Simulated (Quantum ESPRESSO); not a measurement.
# FeBO3: parallel and opposed starts, part 2 of 2

Does FeBO3 prefer parallel or opposed moments?

Quantum ESPRESSO 7.5; LDA with U = 4.5 eV on Fe d (ortho-atomic projectors); plane waves with GBRV 1.5 LDA potentials, no spin-orbit coupling.

So far, absolute magnetization (μB): step 2 (run 1 (ferro ++)) 10.0.

**3. Run 2 (antiferro +−)**

pw.in reads:

```
&CONTROL
  calculation = 'scf'
  prefix = 'pwscf'
  outdir = './tmp'
  pseudo_dir = './pseudo'
  disk_io = 'nowf'
/
&SYSTEM
  ibrav = 0
  nat = 10
  ntyp = 4
  ecutwfc = 40
  ecutrho = 280
  nbnd = 50
  occupations = 'smearing'
  smearing = 'fd'
  degauss = 0.00367493
  nspin = 2
  starting_magnetization(1) = 0.25
  starting_magnetization(2) = -0.25
  starting_magnetization(3) = 0
  starting_magnetization(4) = 0
/
&ELECTRONS
  conv_thr = 2d-08
  electron_maxstep = 150
  mixing_beta = 0.3
/
ATOMIC_SPECIES
Fe1    55.8450 fe_lda_v1.5.uspp.F.UPF
Fe2    55.8450 fe_lda_v1.5.uspp.F.UPF
B      10.8100 b_lda_v1.4.uspp.F.UPF
O      15.9990 o_lda_v1.2.uspp.F.UPF
CELL_PARAMETERS angstrom
   2.3130000000    1.3354111726    4.8310000000
  -2.3130000000    1.3354111726    4.8310000000
   0.0000000000   -2.6708223453    4.8310000000
ATOMIC_POSITIONS crystal
Fe1     0.0000000000    0.0000000000    0.0000000000
Fe2     0.5000000000    0.5000000000    0.5000000000
B       0.2500000000    0.2500000000    0.2500000000
B       0.7500000000    0.7500000000    0.7500000000
O       0.5481000000    0.9519000000    0.2500000000
O       0.2500000000    0.5481000000    0.9519000000
O       0.9519000000    0.2500000000    0.5481000000
O       0.4519000000    0.0481000000    0.7500000000
O       0.7500000000    0.4519000000    0.0481000000
O       0.0481000000    0.7500000000    0.4519000000
K_POINTS automatic
6 6 6 0 0 0
HUBBARD {ortho-atomic}
U Fe1-3d 4.5000
U Fe2-3d 4.5000
```

The run is started by

```
$ OMP_NUM_THREADS=1 mpirun -n 4 pw.x -nk 4 -in pw.in > pw.out
```

What it wrote:

```text
[banner, memory and clock lines left out]
Program PWSCF v.7.5 starts

     Message from routine setup:
     using ibrav=0 with symmetry is DISCOURAGED, use correct ibrav instead

     bravais-lattice index     =            0
     lattice parameter (alat)  =      10.4315  a.u.
     unit-cell volume          =     604.1928 (a.u.)^3
     number of atoms/cell      =           10
     number of atomic types    =            4
     number of electrons       =        74.00
     number of Kohn-Sham states=           50
     kinetic-energy cutoff     =      40.0000  Ry
     charge density cutoff     =     280.0000  Ry
     scf convergence threshold =      2.0E-08
     mixing beta               =       0.3000
     number of iterations used =            8  plain     mixing
     Exchange-correlation= SLA  PZ   NOGX NOGC
                           (   1   1   0   0   0   0   0)
     Hubbard projectors: ortho-atomic
     Hubbard parameters of DFT+U (Dudarev formulation) in eV:
     U(Fe1-3d) =  4.5000
     U(Fe2-3d) =  4.5000

     Internal variables: lda_plus_u =T, lda_plus_u_kind = 0

     Internal variables: orbital_resolved =F, hub_pot_fix =F, apply_U = F

     celldm(1)=  10.431537  celldm(2)=   0.000000  celldm(3)=   0.000000
     celldm(4)=   0.000000  celldm(5)=   0.000000  celldm(6)=   0.000000

     crystal axes: (cart. coord. in units of alat)
               a(1) = (   0.419012   0.241917   0.875160 )
               a(2) = (  -0.419012   0.241917   0.875160 )
               a(3) = (   0.000000  -0.483833   0.875160 )

     reciprocal axes: (cart. coord. in units 2 pi/alat)
               b(1) = (  1.193284  0.688943  0.380883 )
               b(2) = ( -1.193284  0.688943  0.380883 )
               b(3) = (  0.000000 -1.377886  0.380883 )

     PseudoPot. # 1 for Fe read from file:
     fe_lda_v1.5.uspp.F.UPF
     Pseudo is Ultrasoft + core correction, Zval = 16.0

     PseudoPot. # 2 for Fe read from file:
     fe_lda_v1.5.uspp.F.UPF
     Pseudo is Ultrasoft + core correction, Zval = 16.0

     PseudoPot. # 3 for B  read from file:
     b_lda_v1.4.uspp.F.UPF
     Pseudo is Ultrasoft + core correction, Zval =  3.0

     PseudoPot. # 4 for O  read from file:
     o_lda_v1.2.uspp.F.UPF
     Pseudo is Ultrasoft + core correction, Zval =  6.0

     atomic species   valence    mass     pseudopotential
     Fe1              16.00    55.84500     Fe( 1.00)
     Fe2              16.00    55.84500     Fe( 1.00)
     B                 3.00    10.81000     B ( 1.00)
     O                 6.00    15.99900     O ( 1.00)

     Starting magnetic structure
     atomic species   magnetization
     Fe1             0.250
     Fe2            -0.250
     B               0.000
     O               0.000

      6 Sym. Ops., with inversion, found

   Cartesian axes

     site n.     atom                  positions (alat units)
         1        Fe1    tau(   1) = (   0.0000000   0.0000000   0.0000000  )
         2        Fe2    tau(   2) = (   0.0000000  -0.0000000   1.3127404  )
         3        B      tau(   3) = (   0.0000000  -0.0000000   0.6563702  )
         4        B      tau(   4) = (  -0.0000000  -0.0000000   1.9691107  )
         5        O      tau(   5) = (  -0.1691969   0.2419165   1.5315305  )
         6        O      tau(   6) = (  -0.1249074  -0.2674871   1.5315305  )
         7        O      tau(   7) = (   0.2941043   0.0255706   1.5315305  )
         8        O      tau(   8) = (   0.1691969  -0.2419165   1.0939504  )
         9        O      tau(   9) = (   0.1249074   0.2674871   1.0939504  )
        10        O      tau(  10) = (  -0.2941043  -0.0255706   1.0939504  )

     number of k points=    40  Fermi-Dirac smearing, width (Ry)=  0.0037
                       cart. coord. in units 2pi/alat
        k(    1) = (   0.0000000   0.0000000   0.0000000), wk =   0.0046296
        k(    2) = (   0.0000000  -0.2296476   0.0634804), wk =   0.0277778
        k(    3) = (   0.0000000  -0.4592952   0.1269609), wk =   0.0277778
        k(    4) = (   0.0000000   0.6889428  -0.1904413), wk =   0.0138889
        k(    5) = (  -0.1988807  -0.1148238   0.1269609), wk =   0.0277778
        [... 35 further k-points ...]

     Dense  grid:    47815 G-vectors     FFT dimensions: (  60,  60,  60)

     Smooth grid:    20671 G-vectors     FFT dimensions: (  45,  45,  45)

     Check: negative core charge=   -0.000027
     Generating pointlists ...
     new r_m :   0.1516 (alat units)  1.5811 (a.u.) for type    1
     new r_m :   0.1516 (alat units)  1.5811 (a.u.) for type    2
     new r_m :   0.1030 (alat units)  1.0750 (a.u.) for type    3
     new r_m :   0.1030 (alat units)  1.0750 (a.u.) for type    4

     Initial potential from superposition of free atoms

     starting charge      71.9995, renormalised to      74.0000

     STARTING HUBBARD OCCUPATIONS:

     =================== HUBBARD OCCUPATIONS ===================
     ------------------------ ATOM    1 ------------------------
     Tr[ns(  1)] (up, down, total) =   5.00000  0.00000  5.00000
     Atomic magnetic moment for atom   1 =   5.00000
     [... lines left out ...]
     ------------------------ ATOM    2 ------------------------
     Tr[ns(  2)] (up, down, total) =   0.00000  5.00000  5.00000
     Atomic magnetic moment for atom   2 =  -5.00000
     [... lines left out ...]
     Number of occupied Hubbard levels =   10.0000

     Atomic wfc used for Hubbard projectors are orthogonalized

     Starting wfcs are   58 randomized atomic wfcs

     Self-consistent Calculation

     iteration #  1     ecut=    40.00 Ry     beta= 0.30
     Davidson diagonalization with overlap
     ethr =  1.00E-02,  avg # of iterations =  3.3

     =================== HUBBARD OCCUPATIONS ===================
     ------------------------ ATOM    1 ------------------------
     Tr[ns(  1)] (up, down, total) =   4.95743  0.28149  5.23892
     Atomic magnetic moment for atom   1 =   4.67594
     [... lines left out ...]
     ------------------------ ATOM    2 ------------------------
     Tr[ns(  2)] (up, down, total) =   0.28149  4.95743  5.23892
     Atomic magnetic moment for atom   2 =  -4.67594
     [... lines left out ...]
     Number of occupied Hubbard levels =   10.4778

     total energy              =    -707.01337487 Ry
     estimated scf accuracy    <       1.60653786 Ry

     total magnetization       =     0.00 Bohr mag/cell
     absolute magnetization    =     9.46 Bohr mag/cell

     iteration #  2     ecut=    40.00 Ry     beta= 0.30
     Davidson diagonalization with overlap
     ethr =  2.17E-03,  avg # of iterations =  2.0

     total energy              =    -707.30140228 Ry
     estimated scf accuracy    <       0.14116978 Ry

     total magnetization       =     0.00 Bohr mag/cell
     absolute magnetization    =     8.66 Bohr mag/cell

     [... further iterations left out ...]

     iteration # 10     ecut=    40.00 Ry     beta= 0.30
     Davidson diagonalization with overlap
     ethr =  2.29E-09,  avg # of iterations =  2.0

     total energy              =    -707.31951010 Ry
     estimated scf accuracy    <       0.00000017 Ry

     total magnetization       =     0.00 Bohr mag/cell
     absolute magnetization    =     8.87 Bohr mag/cell

     iteration # 11     ecut=    40.00 Ry     beta= 0.30
     Davidson diagonalization with overlap
     ethr =  2.27E-10,  avg # of iterations =  1.1

     Magnetic moment per site  (integrated on atomic sphere of radius R)
     atom   1 (R=0.152)  charge= 13.0277  magn=  3.9815
     atom   2 (R=0.152)  charge= 13.0277  magn= -3.9815
     atom   3 (R=0.103)  charge=  0.7646  magn=  0.0000
     atom   4 (R=0.103)  charge=  0.7646  magn=  0.0000
     atom   5 (R=0.103)  charge=  3.6584  magn=  0.0000
     atom   6 (R=0.103)  charge=  3.6584  magn=  0.0000
     atom   7 (R=0.103)  charge=  3.6584  magn=  0.0000
     atom   8 (R=0.103)  charge=  3.6584  magn=  0.0000
     atom   9 (R=0.103)  charge=  3.6584  magn=  0.0000
     atom  10 (R=0.103)  charge=  3.6584  magn=  0.0000

     End of self-consistent calculation

     =================== HUBBARD OCCUPATIONS ===================
     ------------------------ ATOM    1 ------------------------
     Tr[ns(  1)] (up, down, total) =   4.97490  0.70031  5.67521
     Atomic magnetic moment for atom   1 =   4.27459
     [... lines left out ...]
     ------------------------ ATOM    2 ------------------------
     Tr[ns(  2)] (up, down, total) =   0.70030  4.97490  5.67520
     Atomic magnetic moment for atom   2 =  -4.27459
     [... lines left out ...]
     Number of occupied Hubbard levels =   11.3504

     [... lines left out ...]
     the Fermi energy is     9.0346 ev

!    total energy              =    -707.31951013 Ry
     estimated scf accuracy    <       0.00000001 Ry
     smearing contrib. (-TS)   =      -0.00000000 Ry
     internal energy E=F+TS    =    -707.31951013 Ry

     The total energy is F=E-TS. E is the sum of the following terms:
     one-electron contribution =    -374.59546040 Ry
     hartree contribution      =     223.50535175 Ry
     xc contribution           =    -106.94903815 Ry
     ewald contribution        =    -449.47652747 Ry
     Hubbard energy            =       0.19616413 Ry

     total magnetization       =    -0.00 Bohr mag/cell
     absolute magnetization    =     8.87 Bohr mag/cell

     convergence has been achieved in  11 iterations
```

Elapsed: 67 s, on 4 MPI ranks of Arm Neoverse V2, shared host; peak memory 0.7 GiB.

Spin moment in the atom's sphere by atom:

| atom | spin moment in the atom's sphere (μB) |
| --- | --- |
| Fe1 | 3.98 |
| Fe2 | -3.98 |
| B3 | 0.00 |
| B4 | 0.00 |
| O5 | 0.00 |
| O6 | 0.00 |
| O7 | 0.00 |
| O8 | 0.00 |
| O9 | 0.00 |
| O10 | 0.00 |

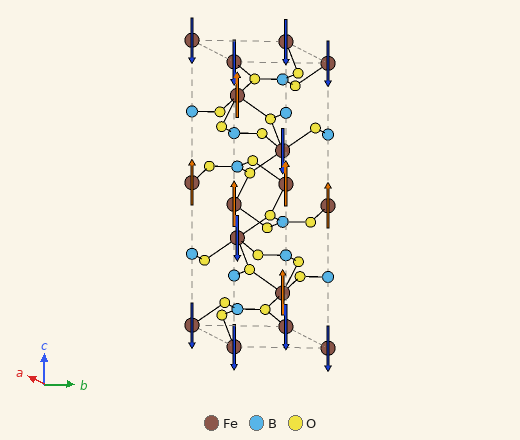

Spin moment in the atom's sphere as arrows, the longest 3.98 μB. Up and down stand for the sign. Arrows give size and sign along the axis of quantisation, drawn up and down the page. The two directions have two colours. Bonds to atoms that aren't drawn are left out. Some periodic images of atoms are drawn too.

Numbers from this step:

* smearing term TS: 8.44e-11 eV
* magnetization: 0 μB
* absolute magnetization: 8.872 μB
* final state: antiferromagnetic

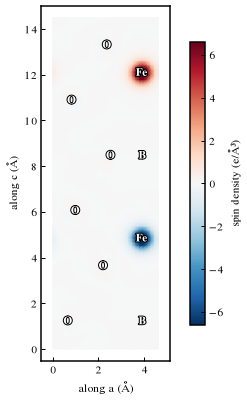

Spin density in the ac plane of the conventional cell at fractional y = 0.333, with atoms of Fe and B and O within 0.2 Å of it. The map starts off the cell's origin, so that atoms lie inside it.

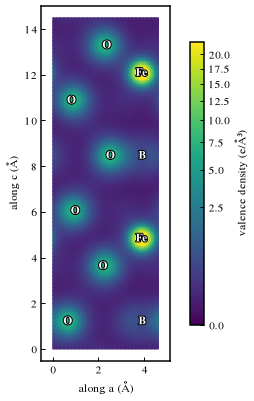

Valence density in the ac plane of the conventional cell at fractional y = 0.333, with atoms of Fe and B and O within 0.2 Å of it. It is the smooth field of the valence electrons, not physical close to the nuclei. The map starts off the cell's origin, so that atoms lie inside it. The colour scale is stretched toward low values.

**4. The states side by side**

An order is kept where moments of 0.15 μB or more survive with the typed signs; meshes match where a doubled cell samples the same k points as the first cell.

Orders:

| start | final state | typed order kept | energy over the lowest (meV a seeded atom) | largest site moment (μB) | net moment (μB a cell of the first run) | mesh matched | CPU time (s) |
| --- | --- | --- | --- | --- | --- | --- | --- |
| ferro ++ | ferromagnetic | yes | 133.9 | 4.037 | 10 | yes | 270.2 |
| antiferro +- | antiferromagnetic | yes | 0 | 3.982 | 0 | yes | 268.9 |

**5. Occupations of the corrected shells in the lowest state**

Occupations of the Hubbard shells:

| block | type | shell | spin | electrons | occupation numbers |
| --- | --- | --- | --- | --- | --- |
| 1 | Fe1 | 3d | up | 4.975 | 0.992 0.992 0.996 0.996 0.997 |
| 1 | Fe1 | 3d | down | 0.7003 | 0.065 0.065 0.090 0.241 0.241 |
| 2 | Fe2 | 3d | up | 0.7003 | 0.065 0.065 0.090 0.241 0.241 |
| 2 | Fe2 | 3d | down | 4.975 | 0.992 0.992 0.996 0.996 0.997 |

**6. What came out**

| Property | Result |
| --- | --- |
| lowest state found | antiferromagnetic (from antiferro +-) |
| largest site moment | 3.98 μB |
| next state with moments | ferromagnetic, 134 meV a seeded atom higher |

In words: Only these 2 starts were compared; other wavevectors, canted and longer-period orders were not.

[Logs and program files are shortened in this print: banners, set-up blocks, solver, clock and traceback lines can be left out without a mark of their own.]

[Logs are printed without paths, hosts, clocks, repeated set-up lines and the standing remarks that a program may print on its own settings, such as how far it seeks lower states.]

[Hosts, paths, dates, database ids (printed as entryN), source tags and the programs' standing remarks are cut or masked in the printed files.]

[Where a cell is said to come from a database of computed structures, the database is the Materials Project.]
